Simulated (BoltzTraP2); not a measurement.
# ZnCdS₂: the thermopower peaks and the band gap

ZnCdS₂, tetragonal, space group P4̄m2 (No. 115), with a = 3.928 Å and c = 5.654 Å. Bands from the unnamed code with PBEsol, interpolated and summed by BoltzTraP2 with a constant relaxation time.

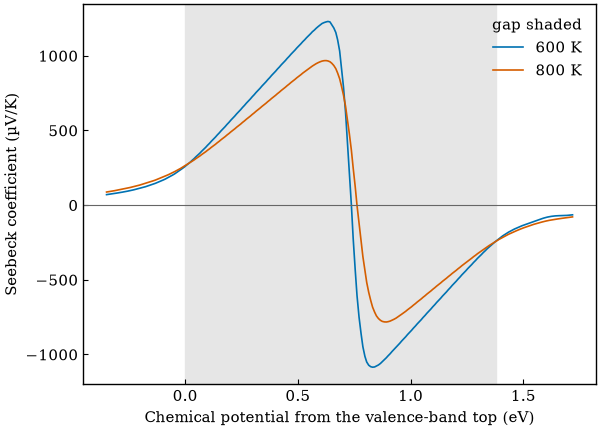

At 600 K S reaches 1230 µV/K on the hole side of the gap and −1085 µV/K on the electron side. It passes through zero at 0.74 eV, where the parts of holes and electrons cancel, close to the middle of the gap. The rule of Goldsmid and Sharp, E_g ≈ 2e|S|T at the largest |S|, gives 1.48 eV; the gap of these bands is 1.38 eV. PBEsol tends to make gaps too small, and the peaks with them. Spin–orbit coupling is left out; it would split the bands at the edges, which can change the curves for holes most. The run says nothing on whether this crystal structure is the stable one.

Values given without a source come from calculations.

Wall times in the study that this comes from, which may hold more runs than are used here (PBEsol, ZnCdS2, 4 atoms), all on 2 threads of Arm Neoverse V2, shared host:

| program | run | k-mesh | cutoff | dense mesh | wall time |
| --- | --- | --- | --- | --- | --- |
| unnamed code | cell relaxation | 8×8×6 | 420 eV | – | 25 s |
| unnamed code | SCF, dense-mesh levels and bands, from a saved state | 8×8×6 | 420 eV | 14×14×10 | 35 s |
| BoltzTraP2 | BoltzTraP2 interpolation and integration | – | – | 14×14×10 | 5.2 s |
